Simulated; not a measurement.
```
Sc Ir
1.0
     3.17758    0.00000    0.00000
     0.00000    3.17758    0.00000
     0.00000    0.00000    3.17758
Sc Ir
1 1
Direct
  0.50000 0.50000 0.50000
  0.00000 0.00000 0.00000
```

Space group Pm-3m; computed pressure about 2 GPa in this cell; computed without spin polarisation.

The calculation used an electronic-structure code, DFT, PBEsol, PAW with the program's default frozen-core files, scalar-relativistic; relaxation of cell and atoms.

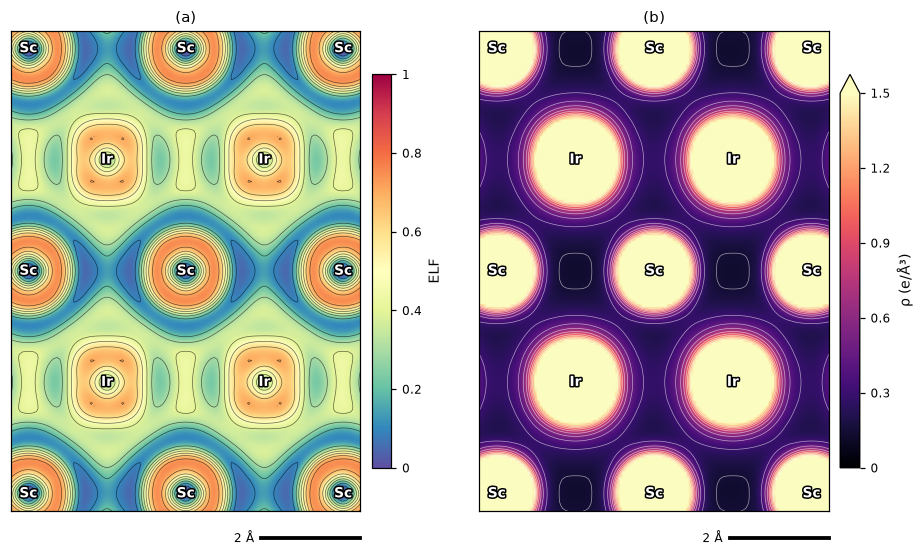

ScIr. (a) electron localisation function; (b) valence electron density on the (011) plane of the conventional cell.

### Read the bonding off the picture.

The plane passes through Sc and Ir nuclei.
Sc–Ir (2.75 Å): ρ is about 0.32 e/Å³ halfway, with its minimum of 0.28 e/Å³ about 1.2 Å from Sc; the ELF is about 0.30 at the midpoint: no shared electron pair shows on this line.
Between the atoms the lowest density in this plane is 0.13 e/Å³.
The features right at Sc and Ir lie inside the PAW spheres, where the map follows smoothed inner orbitals and isn't to be read closely.

Timing: the PBEsol relaxation behind this (2 atoms in its input) took 9.8 s of wall time on one thread of Intel Xeon 6975P-C (Granite Rapids), with a peak memory of 0.41 GiB. The host was shared, and the program was a development build.
